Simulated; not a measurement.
**Run report: Ga₄CN₄, geometry relaxation (part 1 of 4)**

The run: geometry relaxation of Ga₄CN₄ (slab, 9 atoms in the cell). Method and program: DFT PBE, scalar-relativistic, plane waves, PAW, PAW set soft_1, spin-polarised.

The structure derives from an entry of the Crystallography Open Database. The input holds or restrains some coordinates. Forces given for the steps count only the free coordinates. Figures and captions count atoms from 1; the log counts them from 0 in places.

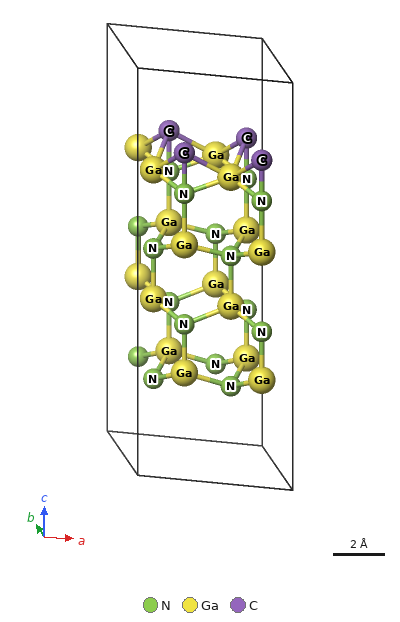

**Figure 1.** The starting structure (ball-and-stick view of the 2 × 2 repeat of the cell, with the vacuum cut short, seen slightly off an axis). An atom can appear more than once, as a periodic image.

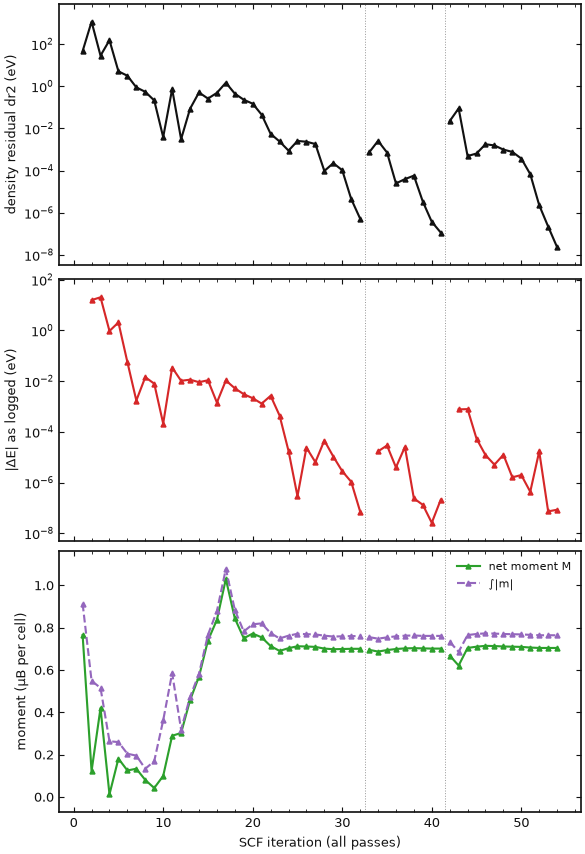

**Figure 2.** Convergence of the self-consistent field: density residual dr2, size of the energy change and magnetic moment against the SCF iteration. The dotted lines part the SCF passes of the relaxation: geometry steps, rejected trials and re-solves on a re-selected basis. The passes take 32, 9 and 13 iterations. The net moment goes from 0.8 to 0.7 μB per cell, with excursions between 0.0 and 1.0 on the way.

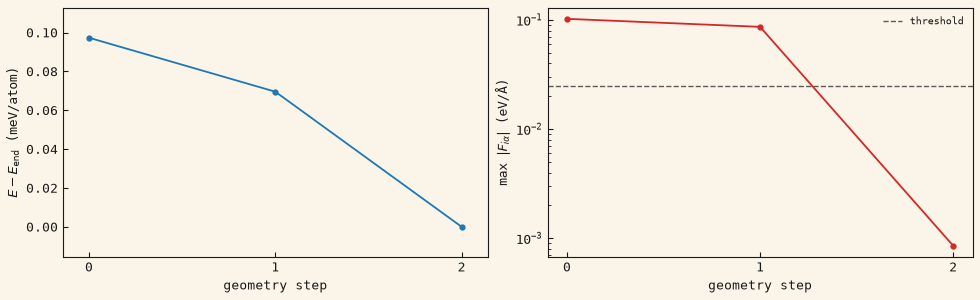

**Figure 3.** Progress of the restrained relaxation, step by step (the first geometry is step 0 here and step 1 in the log).

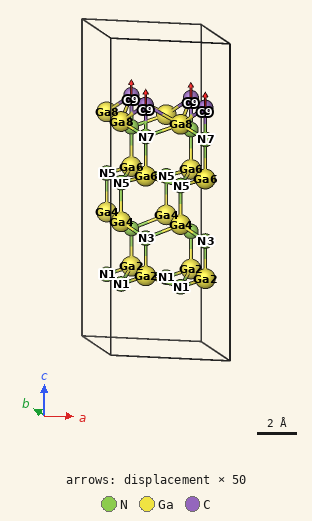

**Figure 4.** The starting structure with the displacements as red arrows, magnified 50 times (ball-and-stick view of the 2 × 2 repeat of the cell, with the vacuum cut short, seen slightly off an axis). C9 moves most: 0.017 Å. Ga and N stay in place. The cell stays as it was. Distances before and after: N7–C9 1.664 → 1.681 Å, Ga8–C9 2.157 → 2.166 Å. The energy falls by 0.1 meV per atom in 2 geometry steps. Largest force component: 0.1 eV/Å at the start, 0.00085 eV/Å at the end. (Atoms are counted from 1 in the order of the input.)

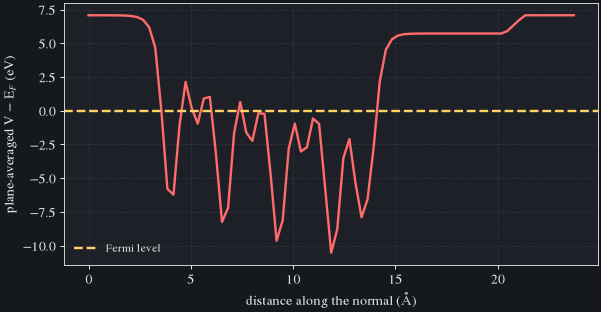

**Figure 5.** Plane average of the electrostatic potential energy of an electron across the cell, from the Fermi level. The vacuum level lies 5.72 eV above the Fermi level on the upper side and 7.08 eV on the lower.

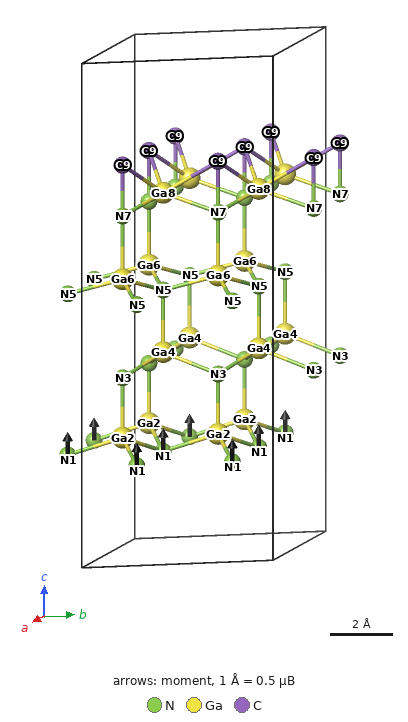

**Figure 6.** Magnetic moments of the sites as black arrows (ball-and-stick view of the 2 × 2 repeat of the cell, with the vacuum cut short, seen slightly off an axis; bonded neighbours outside the cell are drawn too; atoms are numbered from 1 in the order of the input); small moments hardly show. The run is collinear, so the axis drawn is arbitrary. Site moments: N1 (0.38 μB); C9 (0.07 μB). They are counted near the atoms and needn't add up to the moment of the cell.

These pictures come from the run below.

### The input
```yaml
crystal:
  lattice:
    - [3.2186527232, 0.0, 0.0]
    - [-1.6093263616, 2.7874350242, 0.0]
    - [0.0, 0.0, 24.0281857663]
  atoms:
    - { symbol: "N", position: [0.3333333333, 0.6666666667, 0.1664711618] }
    - { symbol: Ga, position: [0.6666666667, 0.3333333333, 0.1933710318] }
    - { symbol: "N", position: [0.6666666667, 0.3333333333, 0.2755823557] }
    - { symbol: Ga, position: [0.3333333333, 0.6666666667, 0.3024822256] }
    - { symbol: "N", position: [0.3333333333, 0.6666666667, 0.3877397553] }
    - { symbol: Ga, position: [0.6666666667, 0.3333333333, 0.4109598634] }
    - { symbol: "N", position: [0.6666666667, 0.3333333333, 0.4977427181] }
    - { symbol: Ga, position: [0.3333333333, 0.6666666667, 0.5213954099] }
    - { symbol: C, position: [0.6666666667, 1.3333333333, 0.5669841737], spin: 2.0 }
basis:
  ecutwfc: 420
kpoints:
  mp_grid: { grid: [9, 9, 1] }
hamiltonian:
  xc: pbe
  pseudopotentials: { kind: paw, paw: { folder: soft_1 } }
scf:
  occupations: { method: gaussian, width: 0.05 }
output:
  forces: true
  eigenvalues: true
  populations: true
magnetization:
  spin_polarized: true
relax:
  adjacent_minimum: "off"
  f_tol: 0.025
  max_steps: 16
  constraints: [{ sites: [0, 1, 2, 3, 4, 5, 6, 7] }, { sites: [8], fix: xy }]
efield:
  axis: 3
  dipole_correction: true
  ramp_width: 0.04
```

Run as:
```bash
dft run input.yaml --threads 2 --pin off --max-ram 6144MiB --backend cpu --events-out ev --progress --plain --runs-dir out
```

### Output
```
Engine: dft, aarch64-unknown-linux-gnu
Pseudopotentials: kind: paw
Pseudopotential: N, paw, valence charge 5, recommended cutoff 420 eV (normal), [file]
Pseudopotential: Ga, paw, valence charge 13, recommended cutoff 420 eV (normal), [file]
Pseudopotential: C, paw, valence charge 4, recommended cutoff 420 eV (normal), [file]
Functional definition: PBE
  parameter kappa = 0.804
  parameter beta = 0.06672455060314922
  exchange = pbe_x(kappa = kappa, mu = beta*pi^2/3)
  correlation = pbe_c(beta = beta)
Crystal: 9 atoms, lattice volume = 215.576 Å³
Basis set: ecut = 420 eV, 4317 PW (Γ), exchange–correlation on 48×48×324 points (8 copies of the dense FFT grid, shifted against one another)
Bands: 48, of which v1, the nominal top of the filled ones, is band 38 counted from 1 (37 counted from 0)
Symmetry: 6 space group operations
k-points: 12 of 81 (time reversal used)
Non-local potential: N, projectors of the file, l = 0: 2, l = 1: 2, l = 2: 1
Non-local potential: Ga, projectors of the file, l = 0: 2, l = 1: 2, l = 2: 3, l = 3: 1
Non-local potential: C, projectors of the file, l = 0: 2, l = 1: 2, l = 2: 1
PAW form: soft (Blöchl's): semilocal exchange-correlation on the pseudo side does not see the compensation charge
PAW one-centre angular grid: N, 110 points (default); XC on 64 Gauss nodes
PAW one-centre angular grid: Ga, 590 points (default); XC on 64 Gauss nodes
PAW one-centre angular grid: C, 110 points (default); XC on 64 Gauss nodes
Initial density: superposition of atomic densities (neutral atoms: chi_scale 0, normalization atom)
Starting moments: Σ|m| = 2 μB on 1 of 9 sites
Initial wavefunctions: pseudopotential atomic-orbital guess
Functional: x = pbe(κ = 0.804, μ = 0.2195149727645171), c = pbe(β = 0.06672455060314922)
```

A run of the PBE relaxation behind this (9 atoms in its input) took 30 s of wall time on 2 threads of Intel Xeon 6975P-C (Granite Rapids), with a peak memory of 0.63 GiB. The host was shared with other jobs. The program was a development build.
